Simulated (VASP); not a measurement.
# Ge: a series in biaxial strain in the (111) plane, part 2 of 2

Wanted: the response of Ge to biaxial strain in the (111) plane, as a table, with a fit that predicts a row left out.

VASP 6.6.1, plane waves and PAW; the level of theory is named at each step.

So far. Step 5 (Band edges, PBEsol): The run ends at a pressure of -0.94 GPa, with forces up to 0.014 eV/Å.

## Step 6: The whole series

LASPH is off in runs at PBEsol and on in runs at HSE06.

Hybrid runs start from orbitals of a short PBEsol run, not shown.

The other members went through these steps as far as the tables show, with the same cutoff and, step by step, the same mesh; 37 runs are not shown. The session took 16 core hours (wall time by ranks) on a shared machine.

```
in-plane strain (%)  strain along the normal (%)  in-plane stress, tension positive (GPa)  energy above the unstrained row (meV/atom)
             -2.000                        0.708                                   -3.558                                      10.735
             -1.000                        0.310                                   -1.658                                       2.843
             -0.500                        0.183                                   -0.808                                       0.827
                  0                       -0.021                                    0.023                                       0.000
              0.500                       -0.225                                    0.781                                       0.289
              1.000                       -0.450                                    1.485                                       1.669
              2.000                       -0.825                                    2.908                                       7.408
```

Slopes at zero strain, from cubics through all rows: strain ratio -0.388, stress over strain 157 GPa.

Band edges at HSE06, counted from the valence-band top at Γ, with one row partly withheld:

```
in-plane strain (%)  gap (eV)  conduction band at Γ (eV)  Δ or X valley along z (eV)  Δ or X valley along x (eV)  L valley along [111] (eV)  L valley along [-111] (eV)  second valence level below the top (eV)  third valence level below the top (eV)
             -2.000     0.751                      1.067                       0.935                       0.935                      1.184                       0.751                                    0.000                                   0.278
             -1.000     0.802                      0.996                       1.029                       1.029                      1.005                       0.802                                    0.000                                   0.125
             -0.500     0.813                      0.932                       1.064                       1.064                          ?                       0.813                                    0.000                                   0.068
                  0     0.831                      0.874                       1.098                       1.098                      0.831                       0.833                                    0.000                                   0.000
              0.500     0.671                      0.739                       1.057                       1.057                      0.671                       0.783                                    0.073                                   0.073
              1.000     0.527                      0.613                       1.024                       1.024                      0.527                       0.743                                    0.129                                   0.129
              2.000     0.266                      0.358                       0.962                       0.962                      0.266                       0.667                                    0.221                                   0.221
```

Conduction masses, in electron masses:

```
in-plane strain (%)  L [111] mass, longitudinal  L [111] mass, transverse along [1-10]
             -2.000                       1.625                                  0.089
             -1.000                       1.586                                  0.086
             -0.500                       1.585                                  0.085
                  0                       1.580                                  0.083
              0.500                       1.556                                  0.082
              1.000                       1.539                                  0.080
              2.000                       1.508                                  0.077
```

## Step 7: Working out the slope

The quantity to fit is the splitting of the L valleys ([111] less [-111]) at HSE06: 0.433, 0.203, -0.003, -0.112, -0.215, -0.402 eV in the rows shown.

A least-squares parabola through the 6 rows shown, with d the strain along the axis less the strain across it, in %: E = 0.003394 d² + 0.1515 d − 0.001654 (eV), r.m.s. residual 0.0014 eV.

At d = 0.6825 this predicts 0.1033 eV.

## Step 8: The withheld row

The calculation gives 0.1060 eV, so the prediction is 0.0027 eV too low, within twice the residual of the fit.

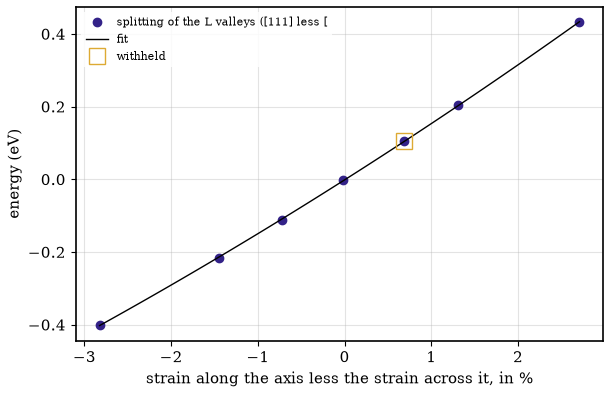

The rows, the fit and the withheld row.

The splitting is Ξu times 8/9 of d, with d as a fraction, so the linear term gives Ξu = 17.0 eV.

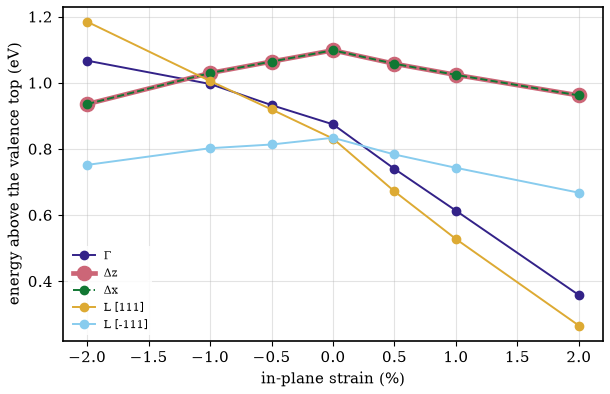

Conduction valleys at HSE06.

## Step 9: Summary of results

```yaml
ratio_of_normal_to_in_plane_strain: -0.388
biaxial_modulus: 157 GPa
gap_of_the_unstrained_cell_hse06: 0.83 eV
shear_deformation_potential_u_of_the_l_valleys: 17.0 eV
error_of_the_predicted_row: -2.7 meV
```

**Reading.** As a check, the curvature of the energy gives 159 GPa for the same modulus (energy per volume = M × strain²), 1 % from the slope of the stress. The energy also has a linear term worth 0.18 GPa that the stress column lacks, a mark of the finite basis. At HSE06 the lowest conduction valley is L throughout, and the gap runs between 0.27 and 0.83 eV. At zero strain Γ and L lie only 43 meV apart here, so their order is sensitive to the level and the lattice constant. At PBEsol the gap falls under 0.05 eV in some or all rows, where bands may have changed order, so that level, though run, gets no table. The gap at PBEsol is under 0.05 eV in some or all rows and is left out; the elastic columns come from such cells and can be uneven. Hole masses are left out throughout, since the top bands are degenerate or cross in many series; of conduction masses, those of the Γ, L and (for Si and Ge under (001) strain) Δ valleys are kept where they change by under an eighth between rows. A measured gap of unstrained Ge is 0.74 eV (arxiv:cond-mat/0503738, indirect gap, 4.2 K); the static gaps here belong to the lattice relaxed at PBEsol. HSE06 ran on a coarser mesh than the semilocal levels. Spin-orbit coupling is left out at HSE06, so the valence splittings there lack it. Δ or X levels are the lowest on their line, refined by a parabola unless they lie at X; the gap is read from all points sampled and can differ from the lowest valley by some meV, or by tens of meV where strain moves the valence top off Γ. Temperature, zero-point motion and excitons are left out.

Measured cost of this study's runs, whether or not they are used above (VASP, Ge, 2 atoms, cutoff 470 eV), on shared hosts:

| run | level | k-mesh | hardware | runs | wall time |
| --- | --- | --- | --- | --- | --- |
| cell relaxation | PBEsol | 9×9×9 | 16 MPI ranks of AMD EPYC 7R43 (Zen 3) | 1 | 14 s |
| relaxation of atoms | PBEsol | 9×9×9 | 4 MPI ranks of AMD EPYC 7R43 (Zen 3) | 19 | 16 to 69 s each |
| SCF | PBEsol | 5×5×5 | 4 MPI ranks of AMD EPYC 7R43 (Zen 3) | 7 | 8 to 9 s each |
| SCF and bands | HSE06 | 5×5×5 | 4 MPI ranks of AMD EPYC 7R43 (Zen 3) | 7 | 25 to 38 min each |
| SCF and bands | PBEsol | 7×7×7 | 4 MPI ranks of AMD EPYC 7R43 (Zen 3) | 7 | 13 to 33 s each |

[Lines on the potential files, build, host, timing and source positions are cut from VASP's logs without a mark.]

[Logs are printed without paths, hosts, clocks, repeated set-up lines and the standing remarks that a program may print on its own settings, such as how far it seeks lower states.]

[Hosts, paths, dates, database ids (printed as entryN), source tags and the programs' standing remarks are cut or masked in the printed files.]

[In band tables of VASP the shares of atoms and orbitals are scaled to a sum of 1 inside the atoms' spheres.]
